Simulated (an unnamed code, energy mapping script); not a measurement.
## NiS: energy mapping under r²SCAN+U (3 eV)

How strongly do the moments of NiS couple under r²SCAN+U (3 eV)? The plan is to run several orders and fit a Heisenberg model.

Main program and level: unnamed code; r²SCAN with U = 3 eV on Ni d, ortho-atomic projectors; plane waves, U on orthogonalised atomic orbitals unless named otherwise, collinear spin, no spin–orbit coupling.

The database entry behind the starting cell differs from later determinations by our own check (about 0.4 % short), so it need not match the best structure at ambient conditions.

In doubt: warnings of the run leave room for a lower electronic state (step 2), so energies may not be the lowest and differences between runs may mislead.

### 1. The starting structure

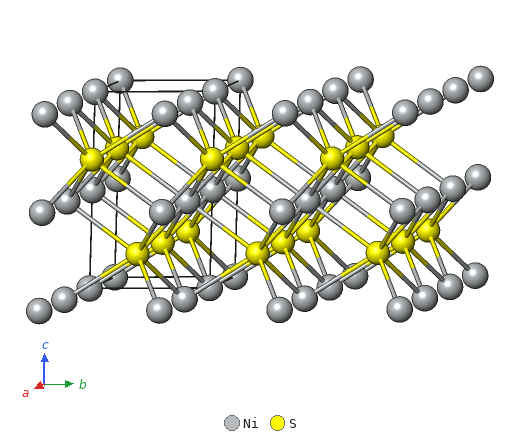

Start, viewed slightly off an axis; nickel light grey, sulfur yellow. 3×3×1 cells are drawn. Bonds to atoms that aren't drawn are left out. Some periodic images of atoms are drawn too.

A Hubbard U penalises fractional filling of the shell. It raises the cost of virtual hops to the neighbours, so couplings that rest on such hops usually weaken.

### 2. One set of occupation matrices for all orders

A corrected shell can settle in several orbital fillings. One parallel run, with an occupation width a fifth wider than the orders use, therefore is to supply the occupation matrices. All orders start from them.

The input, input.yaml:

```yaml
crystal:
  lattice:
    - [3.425, 0.0, 0.0]
    - [-1.7125, 2.966137008, 0.0]
    - [0.0, 0.0, 5.34]
  atoms:
    - { symbol: Ni, position: [0.0, 0.0, 0.0], spin: 2.0 }
    - { symbol: Ni, position: [0.0, 0.0, 0.5], spin: 2.0 }
    - { symbol: S, position: [0.333333333, 0.666666667, 0.25] }
    - { symbol: S, position: [0.666666667, 0.333333333, 0.75] }
magnetization:
  spin_polarized: true
kpoints:
  mp_grid: { grid: [12, 12, 7] }
hamiltonian:
  xc: r2scan
  hubbard:
    sites: [{ species: Ni, l: d, u_eff: 3.0 }]
    projectors: ortho-atomic
scf:
  occupations: { method: fermi_dirac, width: 0.06 }
output:
  eigenvalues: true
```

Launch:

```console
$ dft run input.yaml --threads 4 --pin off --max-ram 8192MiB --backend cpu --events-out ev --progress --plain --runs-dir out
```

Numbers of over 12 decimals in the logs are rounded to 6 here.

The program printed:

```text
Engine: dft, aarch64-unknown-linux-gnu
Pseudopotentials: kind: paw
Pseudopotential: Ni, paw, valence charge 18, recommended cutoff 500 eV (meta_gga), Ni.paw
Pseudopotential: S, paw, valence charge 6, recommended cutoff 500 eV (meta_gga), S.paw
Functional definition: r2SCAN
  parameter k0 = 0.174
  parameter k1 = 0.065
  parameter a1 = 4.9479
  exchange = r2scan_x(k0 = k0, k1 = k1, a1 = a1)
  correlation = r2scan_c
Crystal: 4 atoms, lattice volume = 54.249 Å³
Basis set: ecut = 500 eV, 1411 PW (Γ), exchange–correlation on 100×100×160 points (64 copies of the dense FFT grid, shifted against one another)
Bands: 32, of which v1, the nominal top of the filled ones, is band 24 counted from 1 (23 counted from 0)
Symmetry: 24 space group operations
Space group: P63/mmc (ITA 194), of the structure as read, at distance tolerance 3.8e-5 Å
Magnetic group: BNS 194.263 (UNI 1493), of the structure as read, at distance tolerance 3.8e-5 Å
k-points: 76 of 1008
Non-local potential: Ni, projectors of the file, l = 0: 3, l = 1: 2, l = 2: 3, l = 3: 1
Non-local potential: S, projectors of the file, l = 0: 2, l = 1: 2, l = 2: 2
PAW form: soft (Blöchl's): semilocal exchange-correlation on the pseudo side does not see the compensation charge
PAW frozen core: Ni, regenerated for the run's functional (the file was generated under x = pbe(κ = 0.804, μ = 0.219515), c = pbe(β = 0.066725))
PAW frozen core: S, regenerated for the run's functional (the file was generated under x = pbe(κ = 0.804, μ = 0.219515), c = pbe(β = 0.066725))
PAW one-centre angular grid: Ni, 590 points (default); XC on 160 Gauss nodes
PAW one-centre angular grid: S, 302 points (default); XC on 160 Gauss nodes
Initial density: superposition of atomic densities (chi_scale 0.1, normalization cell)
Starting moments: Σ|m| = 4 μB on 2 of 4 sites
Initial wavefunctions: pseudopotential atomic-orbital guess
Functional: x = r2scan, c = r2scan; τ floored in thin density (d = 2e-4 eV/Å³)
SCF iter   1: F=—  HF=-13499.943672 eV  |F-HF|=—  |Δ(HF+E_count)|=         —  Δρ=1.83e-1 (↑3.01e-2 ↓1.83e-1)  dr2=1.16e1  dr2_τ=8.39e-2  dr2_m=5.08e0  M=1.589 μB ∫|m|=1.619 μB  β_m=0.30  ethr=3.10e-3  ⟨swp⟩=6.1  Hψ=19977  notcnv=0  defer=9
preconditioner: auto → Kerker (q_TF=auto, 2.673 Å⁻¹)  [metal: Δε(μ)=0.003 eV  Ē_g=11.323 eV  σ=0.060 eV  W_gap=0.01  n_scr=22 (ndim 8)  ℏωp=28.5 eV  f_vac=0.000  D(μ)=2.28/eV (n_scr^D=22)]
spin=Collinear: Kerker preconditioning applied to the charge; magnetization (m = ρ↑ − ρ↓) channel mixes plain (no charge-response kernel on spin).
[...]
SCF iter  25: F=-13501.849453 eV  HF=-13501.849453 eV  |F-HF|=2.18e-8  |Δ(HF+E_count)|=   4.05e-7  Δρ=4.80e-6 (↑4.46e-6 ↓4.80e-6)  dr2=1.63e-8  dr2_τ=2.06e-10  dr2_m=1.12e-9  M=3.965 μB ∫|m|=3.997 μB  ethr=2.08e-10  ⟨swp⟩=4.0  Hψ=15408  notcnv=0
SCF 1 converged in 25 iterations: F = -13501.849453 eV  dr2 = 1.63e-8
[...]
WARN: an SCF from antiferromagnetic starting moments (-2.00, 2.00, 0.00, 0.00 Bohr magnetons, atom by atom) was not made, by what the run has read of turns of its moments that order reads lower: the deck asks for what bars it, or types moments that do (magnetization.spin_polarized, in the input reference, names some of the keys), or the run goes by scf.lower_state_search: light, the default, which as a rule tries one only behind a close that has lost an order of both signs, or on which an open d or half-filled 4f shell of a PAW file has lost a moment that was set nearer to Hund's than to what is left; [rest of the remark cut]
this state was not tested for a lower state beside it, because the mixer in use, unlike msr1, does not test its closes by its own steps (another_mixer; see scf.mixing.algorithm and scf.lower_state_search)
SCF converged after 25 iterations
Magnetization: 3.9652 μB (25.9826 up, 22.0174 down)
Absolute magnetization: 3.9937 μB (∫|ρ↑−ρ↓|, with the PAW one-centre terms)
Spin contamination: 0.0139 ħ² per cell (⟨S²⟩ above its minimum at these occupations)
Per-site moments (μB) at R_I (Å): [(1.570724, 0.984176), (1.570724, 0.984176), (0.302013, 0.984176), (0.302013, 0.984176)]
Free energy (F): -13501.849453 eV
Harris-Foulkes:  -13501.849453 eV  (|F-HF|=2.18e-8)
Internal energy: -13501.844360 eV  (E = F + TS)
E sigma→0 (E₀):  -13501.846907 eV
Entropy (-TS):   -0.005093 eV (-1.273 meV/atom)
Fermi energy:    13.006294 eV
--- Per-component energies (eV) ---
  E_band       = -804.764404
  E_kinetic    = 774.680524
  E_local      = -8947.093758  (includes V_loc(G=0)·N_el)
  E_nonlocal   = 1346.883658
  E_hartree    = 3786.620119
  E_xc         = -341.377848
  E_vxc        = -421.185281  (∫ρ·V_xc dr)
  E_hubbard    = 1.347752  (on-site DFT+U / exact-exchange correction)
  E_vhub       = -22.677527  (the Hubbard potential's part of the band-sum identity)
  E_paw        = -4511.058602  (= ΣΔE_a)
  E_vpaw       = -1133.290436  (= ΣTr[D̂ρ^β])
  E_aug_tail   = 0.000491  (compensation charges beyond the density's cutoff)
  E_vtau       = 24.690811  (kinetic-family band-sum trace: ∫τ·v_τ [+ j·A + Jᵃ·Aᵃ] dr)
  E_ewald      = -5611.027025
  E_core_change = -0.819671  (= ΣΔE_core)
  E_smearing   = -0.005093  (= −TS)
  E_closure    = -0.000000  (closes the sum)
  Σ components = -13501.849453   (vs F -13501.849453, Δ=0.00e0)
--- Band table (eV; the first three rows and the last of 152) ---
  k-point 0 ↑: bands = [... 20 lower, 9.3760, 11.3809, 11.3809, 12.0468, 12.9114, 12.9114, 16.9905, 17.7046, ... 4 higher]
  k-point 1 ↑: bands = [... 20 lower, 9.3205, 11.4884, 11.4884, 11.6393, 12.8600, 12.8600, 17.1452, 18.0279, ... 4 higher]
  k-point 2 ↑: bands = [... 20 lower, 9.2196, 10.7210, 11.7659, 11.7659, 12.7046, 12.7046, 17.5737, 18.5927, ... 4 higher]
  k-point 75 ↓: bands = [... 20 lower, 9.8051, 9.8051, 13.5755, 13.5755, 15.8242, 15.8242, 18.8773, 19.3020, ... 4 higher]
Occupation matrices written to <dir>
```

Wall time 20 s (4 threads of Arm Neoverse V1, shared host); peak memory 0.68 GiB.

The column dr2 measures how far the density is from self-consistency, as an energy; F and HF (Harris–Foulkes) agree once it is small.

This step gave:

```yaml
final_state: ferromagnetic
electrons_in_the_corrected_shells: 8.458, 8.458 e
largest_moment: 1.571 μB
```

### 3. Run 1 (parallel; cell A, 4 atoms)

Each cell gets its own parallel run on the same mesh, so that most of the mesh error cancels in the differences.

input.yaml, the sections that differ from step 2:

```yaml
hamiltonian:
  xc: r2scan
  hubbard:
    sites:
      - { species: Ni, l: d, u_eff: 3.0 }
      - { site: 0, l: d, u_eff: 3.0, starting_ns: [{ spin: up, occupation_matrix: ni1_major }, { spin: down, occupation_matrix: ni1_minor }] }
      - { site: 1, l: d, u_eff: 3.0, starting_ns: [{ spin: up, occupation_matrix: ni2_major }, { spin: down, occupation_matrix: ni2_minor }] }
    projectors: ortho-atomic
    occupation_matrices:
      ni1_major:
        matrix:
          - [0.993, 0.0, 0.0, 0.0, 0.0]
          - [0.0, 0.995, 0.0, 0.0, -0.001]
          - [0.0, 0.0, 0.995, -0.001, 0.0]
          - [0.0, 0.0, -0.001, 0.995, 0.0]
          - [0.0, -0.001, 0.0, 0.0, 0.995]
      ni1_minor:
        matrix:
          - [0.988, 0.0, 0.0, 0.0, 0.0]
          - [0.0, 0.506, 0.0, 0.0, -0.344]
          - [0.0, 0.0, 0.506, -0.344, 0.0]
          - [0.0, 0.0, -0.344, 0.744, 0.0]
          - [0.0, -0.344, 0.0, 0.0, 0.744]
      ni2_major:
        matrix:
          - [0.993, 0.0, 0.0, 0.0, 0.0]
          - [0.0, 0.995, 0.0, 0.0, 0.001]
          - [0.0, 0.0, 0.995, 0.001, 0.0]
          - [0.0, 0.0, 0.001, 0.995, 0.0]
          - [0.0, 0.001, 0.0, 0.0, 0.995]
      ni2_minor:
        matrix:
          - [0.988, 0.0, 0.0, 0.0, 0.0]
          - [0.0, 0.506, 0.0, 0.0, 0.344]
          - [0.0, 0.0, 0.506, 0.344, 0.0]
          - [0.0, 0.0, 0.344, 0.744, 0.0]
          - [0.0, 0.344, 0.0, 0.0, 0.744]
scf:
  occupations: { method: fermi_dirac, width: 0.05 }
# crystal, magnetization, kpoints, output: as in step 2
```

The program printed:

```text
[...]
Crystal: 4 atoms, lattice volume = 54.249 Å³
Basis set: ecut = 500 eV, 1411 PW (Γ), exchange–correlation on 100×100×160 points (64 copies of the dense FFT grid, shifted against one another)
Bands: 32, of which v1, the nominal top of the filled ones, is band 24 counted from 1 (23 counted from 0)
Symmetry: 24 space group operations
[...]
k-points: 76 of 1008
[...]
Starting moments: Σ|m| = 4 μB on 2 of 4 sites
[...]
SCF iter   1: F=—  HF=-13500.268095 eV  |F-HF|=—  |Δ(HF+E_count)|=         —  Δρ=1.42e-1 (↑2.30e-2 ↓1.42e-1)  dr2=6.48e0  dr2_τ=5.67e-2  dr2_m=2.95e0  M=2.207 μB ∫|m|=2.214 μB  β_m=0.30  ethr=3.10e-3  ⟨swp⟩=6.1  Hψ=20015  notcnv=0  defer=7
[...]
SCF iter  20: F=-13501.848717 eV  HF=-13501.848717 eV  |F-HF|=7.88e-8  |Δ(HF+E_count)|=   1.39e-7  Δρ=7.87e-6 (↑5.76e-6 ↓7.87e-6)  dr2=6.51e-8  dr2_τ=5.54e-10  dr2_m=1.56e-9  M=3.972 μB ∫|m|=4.003 μB  ethr=2.08e-10  ⟨swp⟩=8.3  Hψ=16623  notcnv=0
SCF 1 converged in 20 iterations: F = -13501.848717 eV  dr2 = 6.51e-8
[...]
SCF converged after 20 iterations
Magnetization: 3.9715 μB (25.9858 up, 22.0142 down)
Absolute magnetization: 4.0000 μB (∫|ρ↑−ρ↓|, with the PAW one-centre terms)
[...]
Per-site moments (μB) at R_I (Å): [(1.572456, 0.984176), (1.572456, 0.984176), (0.303044, 0.984176), (0.303044, 0.984176)]
Free energy (F): -13501.848717 eV
[...]
Internal energy: -13501.845554 eV  (E = F + TS)
E sigma→0 (E₀):  -13501.847135 eV
Entropy (-TS):   -0.003162 eV (-0.791 meV/atom)
Fermi energy:    13.011797 eV
[...]
--- Specified on-site occupations, and those of the state reported ---
  electrons in the specified blocks: 16.9220 specified, 16.9133 found
  site 1 (l=d) ↓: largest change of an orbital's occupation 0.0008; electrons 3.4880 specified, 3.4847 found; spectral distance 0.0015
[...]
site 0 (l=d) ↑: largest change of an orbital's occupation 0.0007; electrons 4.9730 specified, 4.9720 found; spectral distance 0.0011
[...]
--- Band table (eV; the first three rows and the last of 152) ---
  k-point 0 ↑: bands = [... 20 lower, 9.3717, 11.3813, 11.3813, 12.0477, 12.9101, 12.9101, 16.9907, 17.7043, ... 4 higher]
  k-point 1 ↑: bands = [... 20 lower, 9.3163, 11.4886, 11.4886, 11.6400, 12.8586, 12.8586, 17.1454, 18.0276, ... 4 higher]
  k-point 2 ↑: bands = [... 20 lower, 9.2160, 10.7214, 11.7658, 11.7658, 12.7034, 12.7034, 17.5738, 18.5923, ... 4 higher]
  k-point 75 ↓: bands = [... 20 lower, 9.8029, 9.8029, 13.5769, 13.5769, 15.8258, 15.8258, 18.8777, 19.3027, ... 4 higher]
Occupation matrices written to <dir>
```

It took 16 s on 4 threads; peak memory 0.66 GiB.

Spin moment in the sphere by atom:

| atom | spin moment in the sphere (μB) |
| --- | --- |
| Ni1 | 1.57 |
| Ni2 | 1.57 |
| S3 | 0.30 |
| S4 | 0.30 |

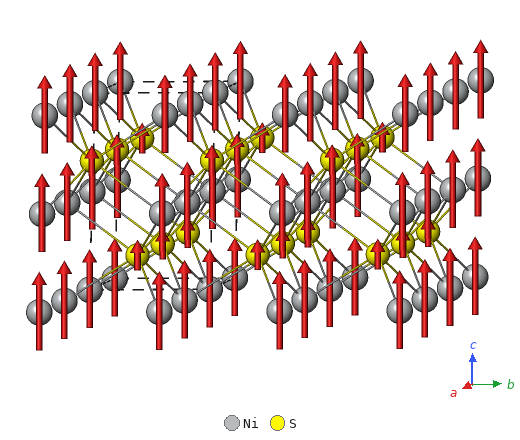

Spin moment in the sphere as arrows, the longest 1.57 μB. Up and down stand for the sign. Arrows give size and sign along the axis of quantisation, drawn up and down the page. Each arrow also spans its atom, so small moments look longer than they are. Bonds to atoms that aren't drawn are left out. 3×3×1 cells are drawn. Some periodic images of atoms are drawn too.

The run ends ferromagnetic.

### 4. Run 2 (compensated +−; cell A, 4 atoms)

This order reverses 2 of the 2 neighbours at 2.67 Å, 0 of the 6 neighbours at 3.42 Å and 12 of the 12 neighbours at 4.34 Å, counted for an average magnetic atom.

Changes to input.yaml since step 3:

```diff
@@ -7,3 +7,3 @@
     - { symbol: Ni, position: [0.0, 0.0, 0.0], spin: 2.0 }
-    - { symbol: Ni, position: [0.0, 0.0, 0.5], spin: 2.0 }
+    - { symbol: Ni, position: [0.0, 0.0, 0.5], spin: -2.0 }
     - { symbol: S, position: [0.333333333, 0.666666667, 0.25] }
@@ -20,3 +20,3 @@
       - { site: 0, l: d, u_eff: 3.0, starting_ns: [{ spin: up, occupation_matrix: ni1_major }, { spin: down, occupation_matrix: ni1_minor }] }
-      - { site: 1, l: d, u_eff: 3.0, starting_ns: [{ spin: up, occupation_matrix: ni2_major }, { spin: down, occupation_matrix: ni2_minor }] }
+      - { site: 1, l: d, u_eff: 3.0, starting_ns: [{ spin: up, occupation_matrix: ni2_minor }, { spin: down, occupation_matrix: ni2_major }] }
     projectors: ortho-atomic
```

The program printed:

```text
[...]
Crystal: 4 atoms, lattice volume = 54.249 Å³
Basis set: ecut = 500 eV, 1411 PW (Γ), exchange–correlation on 100×100×160 points (64 copies of the dense FFT grid, shifted against one another)
Bands: 32, of which v1, the nominal top of the filled ones, is band 24 counted from 1 (23 counted from 0)
Symmetry: 12 space group operations
[...]
k-points: 112 of 1008
[...]
Starting moments: Σ|m| = 4 μB on 2 of 4 sites
Starting magnetic order: altermagnet, g-wave, bulk spin-momentum locking; spin-degenerate planes through Γ normal to [0 0 1], [1 -1 0], [1 2 0], [2 1 0] of the run's lattice
[...]
SCF iter   1: F=—  HF=-13500.679842 eV  |F-HF|=—  |Δ(HF+E_count)|=         —  Δρ=8.93e-2 (↑8.93e-2 ↓8.93e-2)  dr2=4.91e0  dr2_τ=4.88e-2  dr2_m=2.15e0  M=-0.000 μB ∫|m|=2.379 μB  β_m=0.30  ethr=3.10e-3  ⟨swp⟩=5.4  Hψ=28394  notcnv=0  defer=42
[...]
SCF iter   2: F=—  HF=-13501.218902 eV  |F-HF|=—  |Δ(HF+E_count)|=   5.39e-1  Δρ=3.96e-2 (↑3.96e-2 ↓3.96e-2)  dr2=3.80e-1  dr2_τ=1.30e-2  dr2_m=4.53e-1  M=-0.000 μB ∫|m|=2.898 μB  β_m=0.30  ethr=3.10e-3  ⟨swp⟩=3.0  Hψ=13958  notcnv=0  defer=378  κ⁻¹=1.0e0(r=1)
[...]
spin=Collinear: Resta preconditioning applied to the charge; magnetization (m = ρ↑ − ρ↓) channel mixes plain (no charge-response kernel on spin).
SCF iter   3: F=—  HF=-13501.801357 eV  |F-HF|=—  |Δ(HF+E_count)|=   5.82e-1  Δρ=2.94e-2 (↑2.94e-2 ↓2.94e-2)  dr2=2.79e-1  dr2_τ=7.20e-3  dr2_m=2.38e-1  M=0.000 μB ∫|m|=2.922 μB  β_m=0.30  ethr=7.92e-4  ⟨swp⟩=2.6  Hψ=11256  notcnv=0  defer=386  κ⁻¹=3.9e-3(r=2)
[...]
SCF iter  15: F=-13502.390175 eV  HF=-13502.390175 eV  |F-HF|=1.69e-7  |Δ(HF+E_count)|=   5.37e-6  Δρ=3.54e-6 (↑3.54e-6 ↓3.50e-6)  dr2=1.39e-8  dr2_τ=2.12e-10  dr2_m=9.13e-10  M=0.000 μB ∫|m|=3.195 μB  ethr=2.08e-10  ⟨swp⟩=7.7  Hψ=34042  notcnv=0
SCF 1 converged in 15 iterations: F = -13502.390175 eV  dr2 = 1.39e-8
[...]
SCF converged after 15 iterations
Magnetization: 0.0000 μB (24.0000 up, 24.0000 down)
Absolute magnetization: 3.1960 μB (∫|ρ↑−ρ↓|, with the PAW one-centre terms)
[...]
Per-site moments (μB) at R_I (Å): [(1.381628, 0.984176), (-1.381627, 0.984176), (-2.925256136100755e-7, 0.984176), (-2.9252561387544106e-7, 0.984176)]
Free energy (F): -13502.390175 eV
[...]
Internal energy: -13502.390175 eV  (E = F + TS)
E sigma→0 (E₀):  -13502.390175 eV
Entropy (-TS):   -0.000000 eV (-0.000 meV/atom)
Fermi energy:    13.167499 eV
[...]
--- Specified on-site occupations, and those of the state reported ---
  electrons in the specified blocks: 16.9220 specified, 17.1086 found
[...]
--- Band table (eV; the first three rows and the last of 224) ---
  k-point 0 ↑: bands = [... 20 lower, 10.7565, 11.5091, 11.5091, 12.2017, 14.9385, 14.9385, 17.1187, 17.9833, ... 4 higher]
  k-point 1 ↑: bands = [... 20 lower, 10.5330, 11.7751, 11.7751, 11.8077, 14.9173, 14.9173, 17.2811, 18.3093, ... 4 higher]
  k-point 2 ↑: bands = [... 20 lower, 10.2264, 10.9434, 12.1856, 12.1856, 14.8632, 14.8632, 17.7306, 18.8732, ... 4 higher]
  k-point 111 ↓: bands = [... 20 lower, 9.7258, 9.7258, 10.9840, 10.9840, 14.9586, 14.9586, 18.6178, 19.0270, ... 4 higher]
Occupation matrices written to <dir>
```

Run time: 18 s. Hardware: 4 threads; peak memory 0.78 GiB.

Spin moment in the sphere by atom:

| atom | spin moment in the sphere (μB) |
| --- | --- |
| Ni1 | 1.38 |
| Ni2 | -1.38 |
| S3 | 0.00 |
| S4 | 0.00 |

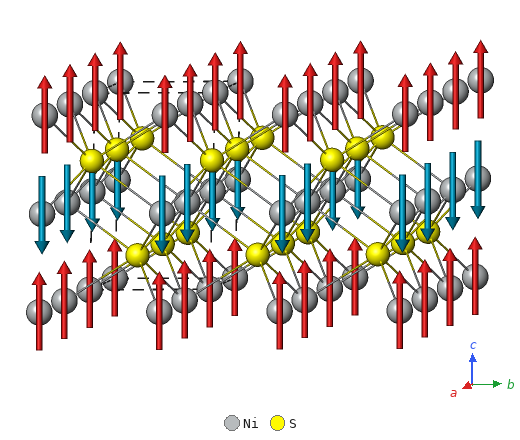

Spin moment in the sphere as arrows, the longest 1.38 μB. Up and down stand for the sign. Arrows give size and sign along the axis of quantisation, drawn up and down the page. The two directions have two colours. Bonds to atoms that aren't drawn are left out. 3×3×1 cells are drawn. Some periodic images of atoms are drawn too.

The run ends antiferromagnetic, 271.52 meV a magnetic atom below the parallel order of its cell.

### 5. Order 3: parallel, cell B of 8 atoms

A new cell needs its own zero of energy.

Changes to input.yaml since step 4:

```diff
@@ -2,10 +2,14 @@
   lattice:
-    - [3.425, 0.0, 0.0]
-    - [-1.7125, 2.966137008, 0.0]
-    - [0.0, 0.0, 5.34]
+    - [-3.425, 0.0, 0.0]
+    - [0.0, 0.0, -5.34]
+    - [0.0, -5.932274016, 0.0]
   atoms:
+    - { symbol: Ni, position: [0.5, 0.0, 0.5], spin: 2.0 }
     - { symbol: Ni, position: [0.0, 0.0, 0.0], spin: 2.0 }
-    - { symbol: Ni, position: [0.0, 0.0, 0.5], spin: -2.0 }
-    - { symbol: S, position: [0.333333333, 0.666666667, 0.25] }
-    - { symbol: S, position: [0.666666667, 0.333333333, 0.75] }
+    - { symbol: Ni, position: [0.5, 0.5, 0.5], spin: 2.0 }
+    - { symbol: Ni, position: [0.0, 0.5, 0.0], spin: 2.0 }
+    - { symbol: S, position: [0.500000001, 0.75, 0.166666666] }
+    - { symbol: S, position: [0.0, 0.75, 0.666666666] }
+    - { symbol: S, position: [0.0, 0.25, 0.333333334] }
+    - { symbol: S, position: [0.499999999, 0.25, 0.833333334] }
 magnetization:
@@ -13,3 +17,3 @@
 kpoints:
-  mp_grid: { grid: [12, 12, 7] }
+  mp_grid: { grid: [11, 7, 6] }
 hamiltonian:
@@ -20,3 +24,5 @@
       - { site: 0, l: d, u_eff: 3.0, starting_ns: [{ spin: up, occupation_matrix: ni1_major }, { spin: down, occupation_matrix: ni1_minor }] }
-      - { site: 1, l: d, u_eff: 3.0, starting_ns: [{ spin: up, occupation_matrix: ni2_minor }, { spin: down, occupation_matrix: ni2_major }] }
+      - { site: 1, l: d, u_eff: 3.0, starting_ns: [{ spin: up, occupation_matrix: ni1_major }, { spin: down, occupation_matrix: ni1_minor }] }
+      - { site: 2, l: d, u_eff: 3.0, starting_ns: [{ spin: up, occupation_matrix: ni2_major }, { spin: down, occupation_matrix: ni2_minor }] }
+      - { site: 3, l: d, u_eff: 3.0, starting_ns: [{ spin: up, occupation_matrix: ni2_major }, { spin: down, occupation_matrix: ni2_minor }] }
     projectors: ortho-atomic
```

The program printed:

```text
[...]
Crystal: 8 atoms, lattice volume = 108.498 Å³
Basis set: ecut = 500 eV, 2779 PW (Γ), exchange–correlation on 100×160×180 points (64 copies of the dense FFT grid, shifted against one another)
Bands: 63, of which v1, the nominal top of the filled ones, is band 48 counted from 1 (47 counted from 0)
Symmetry: 16 space group operations
[...]
k-points: 96 of 462
[...]
k-point 1 ↑: bands = [... 44 lower, 9.3575, 10.8905, 11.2406, 11.7744, 12.1186, 12.5135, 12.9001, 13.0596, ... 11 higher]
  k-point 2 ↑: bands = [... 44 lower, 9.7422, 9.9154, 10.8480, 11.6350, 12.1255, 12.2656, 12.9079, 13.0141, ... 11 higher]
  k-point 95 ↓: bands = [... 44 lower, 13.9193, 13.9193, 14.4496, 14.4496, 14.8785, 14.8785, 15.2367, 15.2367, ... 11 higher]
Occupation matrices written to <dir>
[key lines of the parts left out:]
SCF converged after 20 iterations
Magnetization: 7.9472 μB (51.9736 up, 44.0264 down)
Free energy (F): -27003.697072 eV
Fermi energy:    13.006992 eV
```

Wall time 96 s (4 threads); peak memory 1.7 GiB; 6.2 min of CPU time.

The run ends ferromagnetic. For each magnetic atom its energy differs from the parallel run of the first cell by 0.07 meV, an error that one common reference would have brought in.

[end of part 1 of 2]

[Logs and program files are shortened in this print: banners, set-up blocks, solver, clock and traceback lines can be left out without a mark of their own.]

[Logs are printed without paths, hosts, clocks, repeated set-up lines and the standing remarks that a program may print on its own settings, such as how far it seeks lower states.]

[Hosts, paths, dates, database ids (printed as entryN), source tags and the programs' standing remarks are cut or masked in the printed files.]

[Where a cell is said to come from a database of computed structures, the database is the Materials Project.]
